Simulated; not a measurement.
# Phonons of LiBr with LDA and PBE

LiBr in the cubic space group Fm3̄m. Each set was computed in Quantum ESPRESSO at the lattice constants that its functional gives at zero pressure. Both runs share their settings: phonons from the forces in 3 × 3 × 3 supercells with displaced atoms (a plane-wave cutoff of 612 eV and 6 × 6 × 6 k-points for the unit cell).

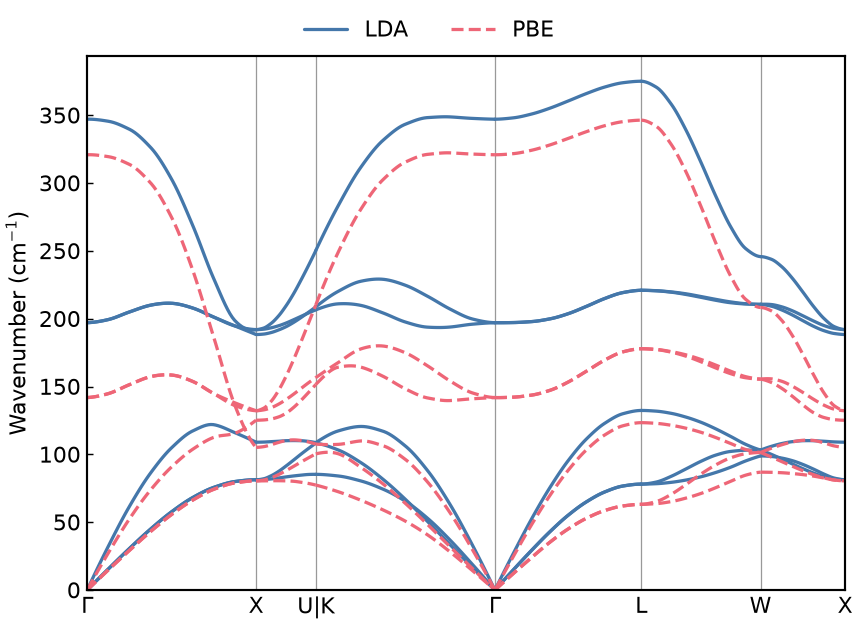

| functional | lattice constants | highest frequency on the path |
| --- | --- | --- |
| LDA | a = 5.310 Å | 375 cm⁻¹ |
| PBE | a = 5.510 Å | 346 cm⁻¹ |

LDA has the smaller cell and the higher top frequency, PBE the larger cell and the lower: 11.7 % more volume goes with a top frequency 7.7 % lower.

Wall times in the study that this comes from, which may hold more runs than are used here (LiBr, cutoff 45 Ry), on shared hosts:

| program | run | level | atoms | k-mesh | supercell | hardware | runs | wall time |
| --- | --- | --- | --- | --- | --- | --- | --- | --- |
| Quantum ESPRESSO's pw.x | SCF | LDA | 2 | 6×6×6 | – | 8 MPI ranks of Intel Xeon at 2.70GHz | 1 | 3.1 s |
| Quantum ESPRESSO's pw.x | cell relaxation | LDA | 2 | 8×8×8 | – | 8 MPI ranks of Intel Xeon at 2.70GHz | 1 | 12 s |
| Quantum ESPRESSO's pw.x | SCF | LDA | 2 | 8×8×8 | – | 8 MPI ranks of Intel Xeon at 2.70GHz | 1 | 3.6 s |
| Quantum ESPRESSO's ph.x | phonons by linear response | LDA | 2 | 8×8×8 | – | 8 MPI ranks of Intel Xeon at 2.70GHz | 1 | 32 s |
| Quantum ESPRESSO's pw.x | SCF | LDA | 54 in the unit cell | 2×2×2 | 3×3×3 | 4 MPI ranks of Intel Xeon at 2.70GHz | 2 | 15 to 16 min each |
| Quantum ESPRESSO's pw.x | SCF | PBE | 2 | 6×6×6 | – | 8 MPI ranks of Arm Neoverse V1 | 1 | 1.6 s |
| Quantum ESPRESSO's pw.x | cell relaxation | PBE | 2 | 8×8×8 | – | 8 MPI ranks of Arm Neoverse V1 | 1 | 8.4 s |
| Quantum ESPRESSO's pw.x | SCF | PBE | 2 | 8×8×8 | – | 8 MPI ranks of Arm Neoverse V1 | 1 | 2.3 s |
| Quantum ESPRESSO's ph.x | phonons by linear response | PBE | 2 | 8×8×8 | – | 8 MPI ranks of Arm Neoverse V1 | 1 | 25 s |
| Quantum ESPRESSO's pw.x | SCF | PBE | 54 in the unit cell | 2×2×2 | 3×3×3 | 4 MPI ranks of Arm Neoverse V1 | 2 | 21 to 22 min each |

Each time is that of one step. Some steps read the files of earlier runs, which need not all be listed here.

[This study's Quantum ESPRESSO runs used version 7.5.]
